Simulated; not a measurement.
# Lattice dynamics of TlCl (Fm-3m), part 2 of 3

Aim: the vibrations of TlCl (Fm-3m), their spectra, and whether the structure is stable.

DFT LDA, scalar-relativistic, plane waves, PAW; PAW set soft_1.

So far. Step 4 (Relaxing to small forces for the phonons): The forces vanish by symmetry and the pressure is 0.000 GPa, within the tolerances set. The cell now holds 29.74 Å³/atom. The relaxed cell has a = 6.197 Å (conventional setting).

## Step 5: Modes at Γ

The zone centre comes first: it holds the modes that light can see, as far as symmetry allows. The response to a homogeneous field gives the Born charges and the dielectric tensor.

input.yaml reads:

```yaml
crystal:
  lattice:
    - [0.0, 3.0983648508, 3.0983648508]
    - [3.0983648508, 0.0, 3.0983648508]
    - [3.0983648508, 3.0983648508, 0.0]
  atoms:
    - { symbol: Tl, position: [0.0, 0.0, 0.0] }
    - { symbol: Cl, position: [0.5, 0.5, 0.5] }
kpoints:
  mp_grid: { grid: [8, 8, 8] }
hamiltonian:
  xc: lda
  pseudopotentials: { kind: paw, paw: { folder: soft_1 }, xc_functional: pbe }
scf:
  occupations: { method: fixed }
output:
  eigenvalues: true
phonons:
  method: dfpt
  dielectric: true
  rigid_motions: translations
```

Run with:

```bash
$ dft run input.yaml --threads 4 --pin off --max-ram 10240MiB --backend cpu --events-out ev --progress --plain --runs-dir out
```

Numbers of over 12 decimals in the logs are rounded to 6 here.

The program printed:

```text
[...]
Crystal: 2 atoms, lattice volume = 59.488 Å³
Basis set: ecut = 420 eV, 1211 PW (Γ), exchange–correlation on 60×60×60 points (8 copies of the dense FFT grid, shifted against one another)
Bands: 14, of which v1, the nominal top of the filled ones, is band 10 counted from 1 (9 counted from 0)
Symmetry: 48 space group operations
k-points: 59 of 512 (irreducible under 8 space group operations, time reversal used)
[...]
SCF iter   1: F=—  HF=-12194.711211 eV  |F-HF|=—  |Δ(HF+E_count)|=         —  Δρ=4.17e-2  dr2=1.99e0  ethr=3.10e-3  ⟨swp⟩=4.6  Hψ=4050  notcnv=0  defer=85
[...]
SCF iter   8: F=-12194.013867 eV  HF=-12194.013867 eV  |F-HF|=3.82e-11  |Δ(HF+E_count)|=   2.93e-9  Δρ=2.81e-7  dr2=3.91e-11  ethr=1.00e-12  ⟨swp⟩=8.8  Hψ=6713  notcnv=0
SCF 1 converged in 8 iterations: F = -12194.013867 eV  dr2 = 3.91e-11
[...]
DFPT response loops at Γ: preconditioner auto → none (the input reference at scf.mixing.eps_inf says where Resta's filter doesn't serve); β = 0.50; Broyden in place of MSR1
── the response to a field inside a basis, on 8×8×8 k-points: an SCF that follows is theirs, and a resumed run solves both again ──
Bands: 11, of which v1, the nominal top of the filled ones, is band 10 counted from 1 (9 counted from 0)
k-points: 60 of 512 (irreducible under 12 space group operations)
[...]
Eigensolver: Dense (60 Hₖ)
SCF iter   1: F=—  HF=-12194.012580 eV  |F-HF|=—  |Δ(HF+E_count)|=         —  Δρ=6.72e-5  dr2=3.98e-7  ethr=1.00e-1
[...]
SCF iter   2: F=-12194.012581 eV  HF=-12194.012581 eV  |F-HF|=7.51e-8  |Δ(HF+E_count)|=   2.12e-7  Δρ=3.29e-5  dr2=9.63e-8  ethr=1.99e-9
SCF 1 converged in 2 iterations: F = -12194.012581 eV  dr2 = 9.63e-8
[...]
SCF converged after 8 iterations
Free energy (F): -12194.013867 eV
[...]
Internal energy: -12194.013867 eV  (E = F + TS)
E sigma→0 (E₀):  -12194.013867 eV
Fermi energy:    5.002451 eV
[...]
--- Band table (eV; the first three rows and the last of 59) ---
  k-point 0: bands = [... 6 lower, 0.5413, 2.5498, 2.5498, 2.5498, 11.9912, 11.9912, 11.9912, 13.4208]
  k-point 1: bands = [... 6 lower, 0.2186, 2.5845, 2.5845, 2.9537, 10.5949, 11.3257, 11.3257, 13.3018]
  k-point 2: bands = [... 6 lower, -0.3261, 2.6724, 2.6724, 3.7424, 8.7947, 10.3184, 10.3184, 13.2508]
  k-point 58: bands = [... 6 lower, 0.1982, 1.4838, 1.4838, 3.8093, 9.0349, 9.7777, 9.7777, 14.5419]
--- Phonons (Γ-DFPT): 2 representative perturbations + reference, on 59 of 512 k-points (Σ response iterations 6) ---
  k mesh reduced under 8 symmetry operations, with k and −k counted as one. Each operation leaves every solved perturbation unchanged. A smaller set is not considered because the run solves the response to a homogeneous field
  ASR residual: 3.975e-4 → 0.000e0 eV/Å²; symmetrization residual: 3.705e-6 eV/Å²
  ASR residual per site (eV/Å²): 3.98e-4 1.78e-4
  Γ frequencies (cm⁻¹): 0.00 0.00 0.00 89.51 89.51 89.51
  ε∞ (high-frequency dielectric tensor):
        5.156592    -0.000000     0.000000
       -0.000000     5.156592    -0.000000
        0.000000    -0.000000     5.156592
  ε⁰ (static dielectric tensor: ions relaxed, cell fixed):
       17.841192    -0.000000     0.000000
       -0.000000    17.841192    -0.000000
        0.000000    -0.000000    17.841192
  ε⁰ − ε∞ (ionic part):
       12.684601    -0.000000     0.000000
       -0.000000    12.684601    -0.000000
        0.000000    -0.000000    12.684601
  softest optical mode at Γ: 89.51 cm⁻¹; the repairs (sum rule, projections) moved no ω² at Γ by more than (1.24 cm⁻¹)²
  Born effective charges Z* (e; rows j = field, columns β = displacement):
    site 0:
         1.92651    0.00000    0.00000
        -0.00000    1.92651    0.00000
         0.00000    0.00000    1.92651
    site 1:
        -1.92651   -0.00000   -0.00000
         0.00000   -1.92651   -0.00000
        -0.00000   -0.00000   -1.92651
  Z* charge neutrality: 1.991e-3 e pre-enforcement
  solved inside a basis spanned on kpoints, on 8×8×8 k-points, its susceptibility summed on 12×12×12: ε∞ is read to err by 1.4e-2, Z* by 1.5e-2 e (field_mesh: kpoints solves on kpoints); Z* is corrected for what the basis lacks
  optical modes at Γ without the LO–TO term, one row a degenerate level:
      ω (cm⁻¹)  modes    IR ((D/Å)²/amu)
         89.51      3             8.5030
  optical modes at Γ + LO–TO along q̂ = [1.0000, 0.0000, 0.0000]:
      ω (cm⁻¹)  modes    IR ((D/Å)²/amu)
         89.51      2             5.6687
        166.49      1             2.8343
  optical modes at Γ + LO–TO along q̂ = [0.0000, 1.0000, 0.0000]:
      ω (cm⁻¹)  modes    IR ((D/Å)²/amu)
         89.51      2             5.6687
        166.49      1             2.8343
  optical modes at Γ + LO–TO along q̂ = [0.0000, 0.0000, 1.0000]:
      ω (cm⁻¹)  modes    IR ((D/Å)²/amu)
         89.51      2             5.6687
        166.49      1             2.8343
```

Elapsed: 9.2 s, on 4 threads of Intel Xeon Platinum 8488C (Sapphire Rapids), shared host; peak memory 0.64 GiB; 32 s of CPU time.

Numbers from this step:

```
sum-rule residual before enforcement                    : 3.98e-4 eV/Å²
miss of the charge sum rule                             : 0.001991 e
estimated error of the dielectric tensor                : 0.01419
estimated error of the Born charges                     : 0.01503 e
point group                                             : m-3m
highest optical mode at the zone centre (no LO-TO term) : 89.51 cm⁻¹
lowest optical zone-centre mode                         : 89.51 cm⁻¹
mean high-frequency dielectric constant                 : 5.157
largest Born charge (third of the trace)                : 1.927 e
mean static dielectric constant                         : 17.84
top of the zone-centre spectrum with the field          : 166.5 cm⁻¹
```

Without the LO-TO term. Patterns of degenerate modes are one choice out of their space. The modes at Γ (shares of kinetic energy by element, %):

```csv
mode,frequency (cm⁻¹),symmetry,Tl %,Cl %
1,0.0,acoustic,85,15
2,0.0,acoustic,85,15
3,0.0,acoustic,85,15
4,89.5,T1u,15,85
5,89.5,T1u,15,85
6,89.5,T1u,15,85
```

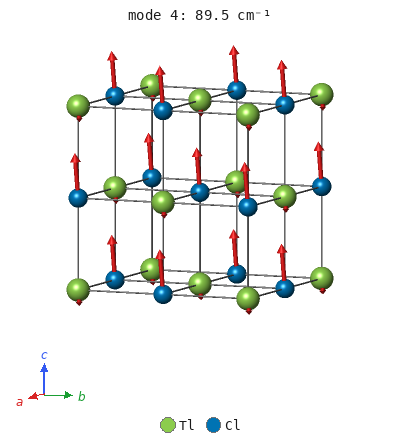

Displacement patterns of mode 4 at Γ; arrows are exaggerated. Some periodic images of atoms are drawn too.

Optical modes at the zone centre, without and with the macroscopic field of the longitudinal modes; each column is sorted by frequency, so a row need not hold one and the same mode. Modes with and without the field, by row:

```csv
rank among optical modes,no field (cm⁻¹),"q along (1, 0, 0) (cm⁻¹)"
1,89.5,89.5
2,89.5,89.5
3,89.5,166.5
```

Born charge (rows field, columns displacement) (e), principal values of the symmetric part by kind of site:

```csv
atom,atoms with these values,low,middle,high,mean
Tl1,1,1.93,1.93,1.93,1.93
Cl2,1,-1.93,-1.93,-1.93,-1.93
```

In full for Tl1:

```
1.93 0.00 0.00
0.00 1.93 0.00
0.00 0.00 1.93
```

High-frequency dielectric tensor:

```
5.16 0.00 0.00
0.00 5.16 0.00
0.00 0.00 5.16
```

Static dielectric tensor (ions relaxed, fixed cell):

```
17.84  0.00  0.00
 0.00 17.84  0.00
 0.00  0.00 17.84
```

Transverse modes. Infrared lines, with heights relative to the strongest:

| position (cm⁻¹) | label | relative intensity |
| --- | --- | --- |
| 90 | T1u | 100 |

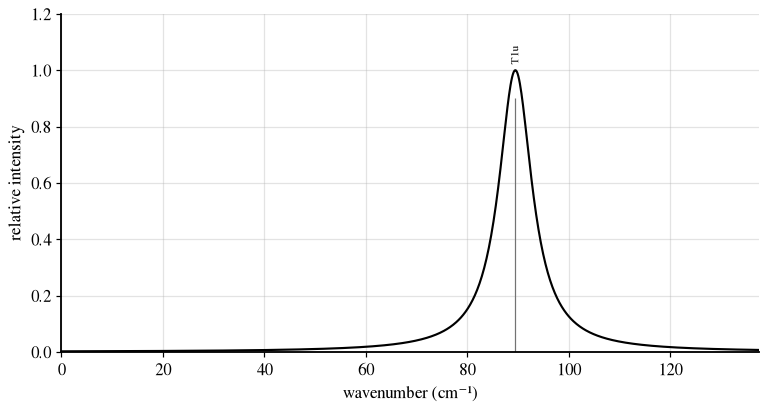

The infrared spectrum, broadened with Lorentzians of width 8 cm⁻¹; bars mark the lines.

Before it was imposed, the acoustic sum rule was missed by 4.0e-4 eV/Å² and the charge sum rule by 0.0020 e. Small misses are needed for a sound result but don't prove that mesh and cutoff are converged. The lowest optical mode is real, 89.5 cm⁻¹.

## Step 6: The dispersion

Stability and thermal properties need the whole zone. Linear response on a 4×4×4 q mesh gives force constants as far as a supercell of that size would, and the tensors from the zone-centre run are typed in so that the long-range dipole term is interpolated apart.

input.yaml, the sections that differ from step 5:

```yaml
phonons:
  method: dfpt
  qmesh: [4, 4, 4]
  temperatures: { t_max: 1000, t_step: 50 }
  qpath:
    path:
      - [[0.0, 0.0, 0.0], [0.5, 0.0, 0.5], [0.625, 0.25, 0.625]]
      - [[0.375, 0.375, 0.75], [0.0, 0.0, 0.0], [0.5, 0.5, 0.5], [0.5, 0.25, 0.75], [0.5, 0.0, 0.5]]
    npoints: 10
  non_analytic_term:
    high_frequency_dielectric_tensor: [[5.1566, 0.0, 0.0], [0.0, 5.1566, 0.0], [0.0, 0.0, 5.1566]]
    born_effective_charges:
      - { species: Tl, tensor: [[1.9265, 0.0, 0.0], [0.0, 1.9265, 0.0], [0.0, 0.0, 1.9265]] }
      - { species: Cl, tensor: [[-1.9265, 0.0, 0.0], [0.0, -1.9265, 0.0], [0.0, 0.0, -1.9265]] }
    source: "zone-centre run at this cell"
# crystal, kpoints, hamiltonian, scf, output: as in step 5
```

The program printed:

```text
[...]
Crystal: 2 atoms, lattice volume = 59.488 Å³
Basis set: ecut = 420 eV, 1211 PW (Γ), exchange–correlation on 60×60×60 points (8 copies of the dense FFT grid, shifted against one another)
Bands: 14, of which v1, the nominal top of the filled ones, is band 10 counted from 1 (9 counted from 0)
Symmetry: 48 space group operations
k-points: 29 of 512
[...]
SCF iter   1: F=—  HF=-12194.711205 eV  |F-HF|=—  |Δ(HF+E_count)|=         —  Δρ=4.17e-2  dr2=1.99e0  ethr=3.10e-3  ⟨swp⟩=4.6  Hψ=1994  notcnv=0  defer=40
[...]
SCF iter   9: F=-12194.013867 eV  HF=-12194.013867 eV  |F-HF|=1.82e-12  |Δ(HF+E_count)|=  1.64e-11  Δρ=2.08e-8  dr2=1.95e-13  ethr=1.00e-12  ⟨swp⟩=8.9  Hψ=2690  notcnv=0
SCF 1 converged in 9 iterations: F = -12194.013867 eV  dr2 = 1.95e-13
[...]
NSCF: frozen V_eff on 29 k-points
[...]
DFPT response loops at q = (0, 0, 0) (fractional): preconditioner auto → none (the input reference at scf.mixing.eps_inf says where Resta's filter doesn't serve); β = 0.50; Broyden in place of MSR1
[...]
SCF converged after 9 iterations
Free energy (F): -12194.013867 eV
[...]
Internal energy: -12194.013867 eV  (E = F + TS)
E sigma→0 (E₀):  -12194.013867 eV
Fermi energy:    5.002451 eV
[...]
--- Band table (eV; the first three rows and the last of 29) ---
  k-point 0: bands = [... 6 lower, 0.5413, 2.5497, 2.5497, 2.5497, 11.9912, 11.9912, 11.9912, 13.4208]
  k-point 1: bands = [... 6 lower, 0.2186, 2.5845, 2.5845, 2.9537, 10.5949, 11.3257, 11.3257, 13.3018]
  k-point 2: bands = [... 6 lower, -0.3260, 2.6724, 2.6724, 3.7424, 8.7947, 10.3184, 10.3184, 13.2508]
  k-point 28: bands = [... 6 lower, 0.1982, 1.4838, 1.4838, 3.8093, 9.0349, 9.7777, 9.7777, 14.5419]
--- Phonons (Γ-DFPT): 2 representative perturbations + reference (Σ response iterations 6) ---
  ASR residual: 1.917e-5 → 0.000e0 eV/Å²; symmetrization residual: 4.153e-6 eV/Å²
  ASR residual per site (eV/Å²): 1.92e-5 1.79e-5
  Γ frequencies (cm⁻¹): 0.00 0.00 0.00 89.51 89.51 89.51
--- Phonons (arbitrary-q DFPT): 8 irreducible q on the 4×4×4 mesh ---
  q = [0.0000, 0.0000, 0.0000] (star 1, of the zone-centre solve; hermiticity 9.33e-6, symmetrization 3.20e-11): -0.00 0.00 0.00 89.51 89.51 89.51
  q = [0.0000, 0.0000, 0.2500] (star 8, 2 solved perturbations on 288 of 512 k-point pairs; hermiticity 2.00e-6, symmetrization 9.53e-12): 29.87 29.87 48.07 111.82 111.82 167.36
[...]
q = [0.0000, 0.2500, 0.2500] (star 6, 4 solved perturbations in 528 linear systems a pass and spin channel, the states on 164 of 512 k-point pairs; hermiticity 2.76e-6, symmetrization 3.60e-13): 12.91 12.91 58.15 88.71 88.71 146.13
[...]
sum rule: each row above includes the acoustic sum rule's correction from the zone centre's row sums; it moved no ω² by more than (0.37 cm⁻¹)²
  mesh force constants: q→R imaginary residual 3.75e-18; ASR residual 1.917e-5 → 0.000e0 eV/Å²; symmetrization residual 1.776e-15 eV/Å²
  interpolated dispersion: 63 rows × 6 modes
  density of states and harmonic sums: on the 20×20×20 q-mesh, interpolated from the force constants of a 4×4×4 supercell (with the dipole–dipole term of supplied tensors)
  largest difference from the sums on the solved wave vectors: F 1.48e-2 eV, S 2.27e-5 and C_V 7.88e-6 eV/K
  zero-point energy: 0.028660 eV/cell   skipped modes (ω ≤ 0): 5, of them read as no rigid motion or as one in doubt: 2 (1.875e-3 modes/cell left out, lowest -13.51 cm⁻¹)   left out of the sums: 3.75e-4 of the cell's modes: C_V's classical limit lies that fraction below 3 k_B per atom; for a crystal, a wire or a layer, F and S can be off by more, and a phonons.interpolated_qmesh denser along its periods is the remedy for the sampling
```

Run time: 63 s. Hardware: 4 threads; peak memory 1.2 GiB; 3.9 min of CPU time.

This step gave:

- sum-rule residual before enforcement: 1.92e-5 eV/Å²
- lowest frequency on the path: -13.51 cm⁻¹
- highest frequency on the path or at a solved wavevector: 167.4 cm⁻¹
- lowest mode on the q mesh (acoustic modes at Γ apart): -13.51 cm⁻¹

Frequencies (cm⁻¹) solved at each irreducible wavevector; negative means imaginary. Frequencies by wavevector, by row:

```
q in reciprocal lattice units  star  mode 1  mode 2  mode 3  mode 4  mode 5  mode 6
                        0 0 0     1       0       0       0    89.5    89.5    89.5
                     0 0 0.25     8    29.9    29.9    48.1   111.8   111.8   167.4
                     0 0 -0.5     4    38.1    38.1    71.1   128.5   128.5   164.2
                  0 0.25 0.25     6    12.9    12.9    58.1    88.7    88.7   146.1
                  0 0.25 -0.5    24    34.1    39.9      52   106.3   107.9   134.9
                 0 0.25 -0.25    12    19.5    37.8    63.6    85.9   126.2   154.5
                  0 -0.5 -0.5     3   -13.5    12.1    12.1    69.9    81.7    81.7
              0.25 -0.5 -0.25     6    17.1    17.1    50.5    77.7    77.7   138.6
```

Interpolated from a 4×4×4 q mesh, with the LO-TO term (at Γ the limit along the path; where Γ stands inside the path, tables give the limit on arrival). The phonon branches at the labelled points (cm⁻¹):

| point | branch 1 | branch 2 | branch 3 | branch 4 | branch 5 | branch 6 |
| --- | --- | --- | --- | --- | --- | --- |
| Γ | 0 | 0 | 0 | 90 | 90 | 166 |
| X | -14 | 12 | 12 | 70 | 82 | 82 |
| U | 26 | 34 | 48 | 78 | 104 | 127 |
| jump to K | 26 | 34 | 48 | 78 | 104 | 127 |
| Γ | 0 | 0 | 0 | 90 | 90 | 166 |
| L | 38 | 38 | 71 | 128 | 128 | 164 |
| W | 17 | 17 | 50 | 78 | 78 | 139 |
| X | -14 | 12 | 12 | 70 | 82 | 82 |

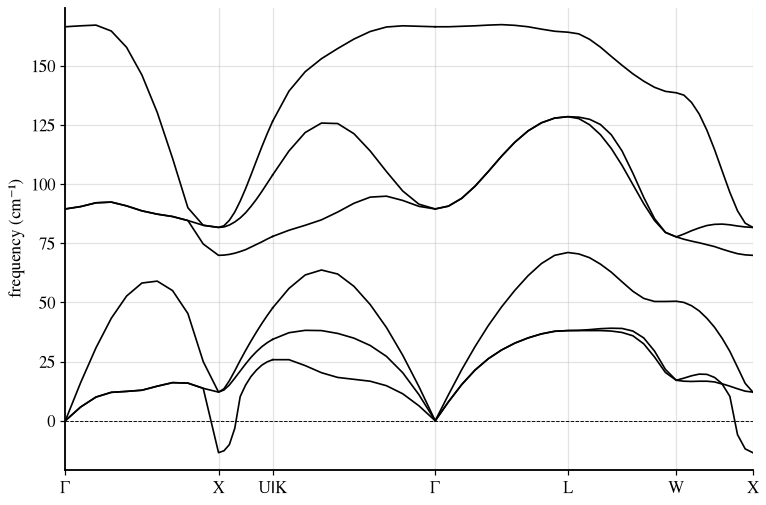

Phonon branches along the path.

The phonon density of states has structure finer than the step of the table below, so its rows give means over 10 cm⁻¹, whole bins alone (the curve runs from -13 to 167 cm⁻¹). Peaks (cm⁻¹: height): 37.0: 0.163, 57.0: 0.0667, 93.0: 0.0617.

Tetrahedra on a 20×20×20 mesh, mean over bins of 2 cm-1. Interpolated from a 4×4×4 q mesh. Phonon density of states against wavenumber; means over each step:

```csv
wavenumber (cm⁻¹),phonon density of states (1/cm⁻¹/cell)
0,2.2e-4
10,0.00562
20,0.0537
30,0.0746
40,0.0809
50,0.0334
60,0.0462
70,0.00732
80,0.0205
90,0.0532
100,0.0447
110,0.0381
120,0.0419
130,0.0229
140,0.0203
150,0.0237
160,0.0254
```

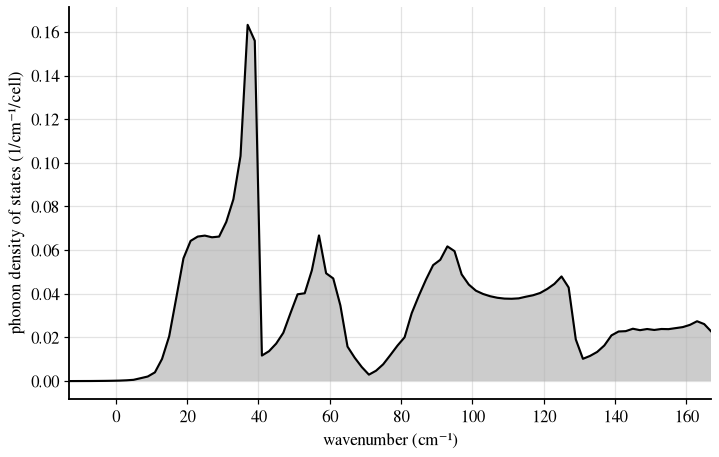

Phonon density of states, plotted against wavenumber.

The partial phonon density of states has structure finer than the step of the table below, so its rows give means over 20 cm⁻¹, whole bins alone (the curve runs from -16.6 to 182 cm⁻¹). Peaks (cm⁻¹: height): Cl 22.2: 0.0117, 92.2: 0.0488, 121.0: 0.0453, 163.6: 0.0251; Tl 37.2: 0.136, 57.2: 0.0523.

Phonopy on the run's constants, 15x15x15 mesh, Gaussian sigma 2.0 cm-1. Interpolated from a 4×4×4 q mesh. Partial phonon density of states against wavenumber; means over each step; values in 1/cm⁻¹/cell:

```
wavenumber (cm⁻¹)       Cl       Tl
                0   1.6e-4   5.3e-4
               20  0.00762   0.0378
               40  0.00348   0.0646
               60  0.00190   0.0336
               80   0.0184  0.00619
              100   0.0401  0.00511
              120   0.0377  0.00105
              140   0.0192   2.3e-4
              160   0.0213   8.5e-4
```

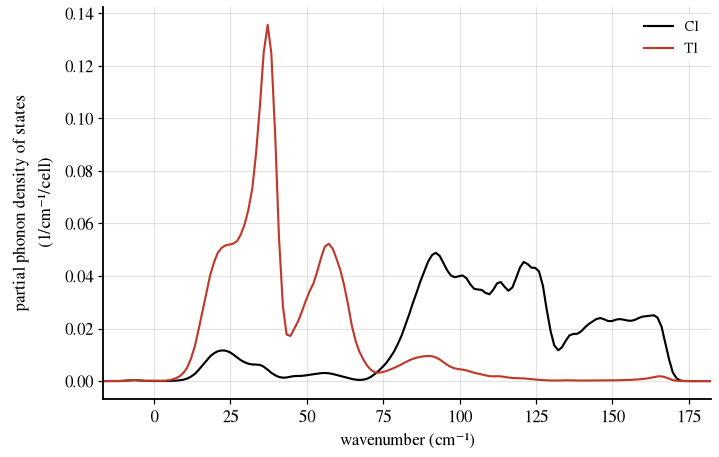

Partial phonon density of states, plotted against wavenumber.

Second derivatives of the energy by pair, one row for each kind of neighbour of each atom listed. Each entry sums the pair over the periodic images of the supercell that the q mesh stands for, and in a polar crystal it holds the long-range dipole part too. Force constants by pair, by row:

| atom | neighbour | distance (Å) | third of the trace (eV/Å²) | along the pair's line (eV/Å²) |
| --- | --- | --- | --- | --- |
| Tl1 | itself | 0 | 1.784 | – |
| Tl1 | Cl | 3.098 | -0.2432 | -0.5217 |
| Tl1 | Tl | 4.382 | -0.0099 | -0.3124 |
| Tl1 | Cl | 5.367 | -0.007 | 0.0707 |
| Tl1 | Tl | 6.197 | -0.0498 | -0.1919 |
| Tl1 | Cl | 6.928 | 0.0114 | 0.0819 |
| Cl2 | itself | 0 | 1.737 | – |
| Cl2 | Tl | 3.098 | -0.2432 | -0.5217 |
| Cl2 | Cl | 4.382 | 0.0427 | -0.0938 |
| Cl2 | Tl | 5.367 | -0.007 | 0.0707 |
| Cl2 | Cl | 6.197 | -0.1641 | -0.4755 |
| Cl2 | Tl | 6.928 | 0.0114 | 0.0819 |

Symmetry leaves 8 wavevectors to solve. The lowest mode among them, the acoustic zeros apart, lies at q = (0, -0.5, -0.5) and is imaginary, 13.5i cm⁻¹, so the energy falls along it.

(Continued in part 3 of 3.)

[Logs are printed without paths, hosts, clocks, repeated set-up lines and the standing remarks that a program may print on its own settings, such as how far it seeks lower states.]

[Hosts, paths, dates, database ids (printed as entryN), source tags and the programs' standing remarks are cut or masked in the printed files.]
